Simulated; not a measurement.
Consider GaS (layers cut from the bulk crystal).

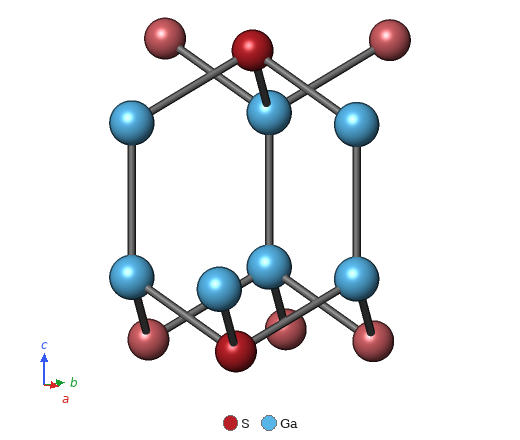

The structure (sulfur red, gallium blue). Some periodic images of atoms are drawn too.

The cell holds 4 atoms: 2 S and 2 Ga. Its edges and angles: a = 3.548 Å, b = 3.548 Å, c = 32.400 Å, α = 90.0°, β = 90.0°, γ = 120.0°. It derives from GaS. Vacuum lies along c.

```xyz
4
Lattice="3.5480 0.0000 0.0000 -1.7740 3.0727 0.0000 0.0000 0.0000 32.4000" Properties=species:S:1:pos:R:3
S     2.2811    0.7315   13.8981
Ga   -1.2669    2.7799   14.9900
Ga   -1.2669    2.7799   17.4100
S     0.5071    1.7557   18.5019
```

The structure was relaxed with PBEsol-D3(BJ). At the settings of the band run the largest force is still 0.05 eV/Å. The runs that relaxed it are not among those shown.

Gaps computed with an electronic-structure code without a self-energy: PBEsol 2.67 eV, PBEsol+SOC 2.67 eV and HSE06 3.52 eV.

Q: Estimate the G0W0@PBEsol gap with 6×6×1 mesh, 283 empty bands, screening to 50 eV, PAW set soft_1 files.

About 4.03 eV: on its mesh the run moves the gap from 2.68 eV by +1.35 eV. Among the scalar-relativistic levels given, HSE06 is nearest (−0.51 eV). Bands and cutoff are finite, so the gap is not at the basis limit. The miss can reach some tenths of an eV and take either sign; the mesh is an error of its own. The mesh in the plane is coarse for a sheet; gap and any exciton binding can still move on denser ones. The many-body steps are scalar-relativistic: spin-orbit coupling is not in them.

Measured cost of this study's runs, whether or not they are used above (GaS, 4 atoms, k-mesh 6×6×1, cutoff 420 eV), all on 4 threads of Arm Neoverse V2, shared host:

| run | level | empty bands | screening cutoff | frequencies | wall time |
| --- | --- | --- | --- | --- | --- |
| SCF and bands | PBEsol | – | – | – | 3.1 s |
| G0W0 | PBEsol | 283 | 50 eV | contour deformation | 69 s |
| SCF and bands | HSE06 | – | – | – | 78 s |
| SCF and bands | PBEsol, spin-orbit | – | – | – | 13 s |

[Paths, hosts, dates, memory and timing lines, banners, echoed tables and standing remarks are left out of the program output.]

[Logs are printed without paths, hosts, clocks, repeated set-up lines and the standing remarks that a program may print on its own settings, such as how far it seeks lower states.]

[Runs of the session that timed out or met a known fault of the program may be left out.]

[Cells called generated may have been cut or substituted from an entry of the Crystallography Open Database or the Materials Project.]

[Hosts, paths, dates, database ids (printed as entryN), source tags and the programs' standing remarks are cut or masked in the printed files.]
